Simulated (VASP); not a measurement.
# Atomic motion in the optical modes of NiSi₂

NiSi₂, cubic, space group Fm3̄m (No. 225), a = 5.335 Å. The arrows show how the atoms move in two of the vibrations at the zone centre; half a period later all arrows turn round. Modes computed with PBEsol+D3(BJ) in VASP (12 × 12 × 12 k-points), at the computed lattice constants.

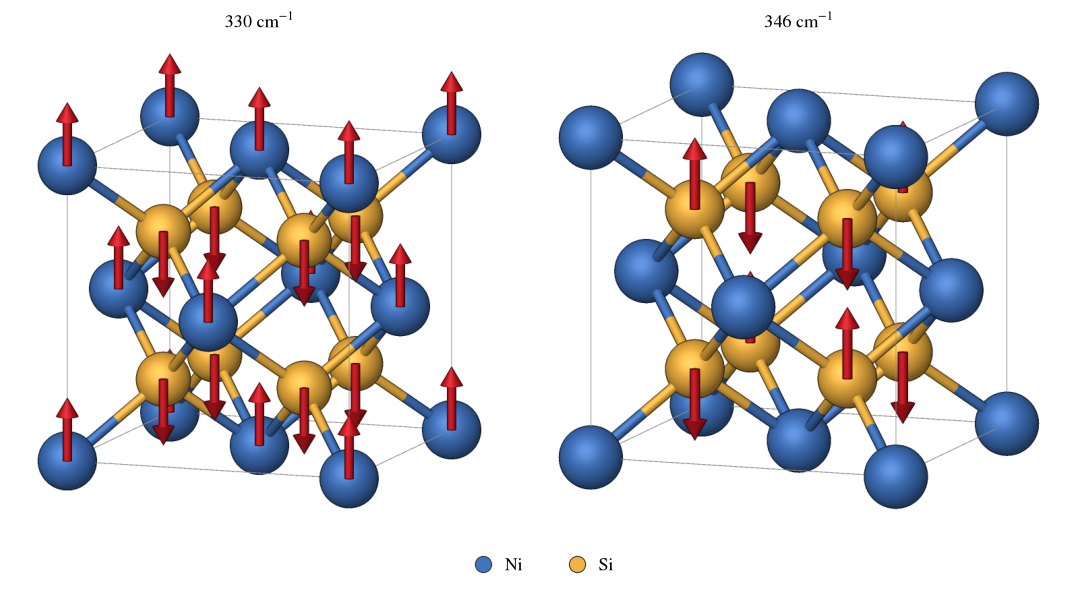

- The mode at 330 cm⁻¹ is threefold, so the motion can also point elsewhere; in it Si has 51 % of the kinetic energy.
- The mode at 346 cm⁻¹ is threefold, so the motion can also point elsewhere; in it the Ni atom stays at rest and the Si atoms move.

The run is spin-polarised.

The run (VASP, finite displacements, PBEsol+D3(BJ), spin-polarised, Si2Ni, 3 atoms, k-mesh 12×12×12, cutoff 450 eV) took 55 s on 8 MPI ranks of Intel Xeon 6975P-C (Granite Rapids), shared host.
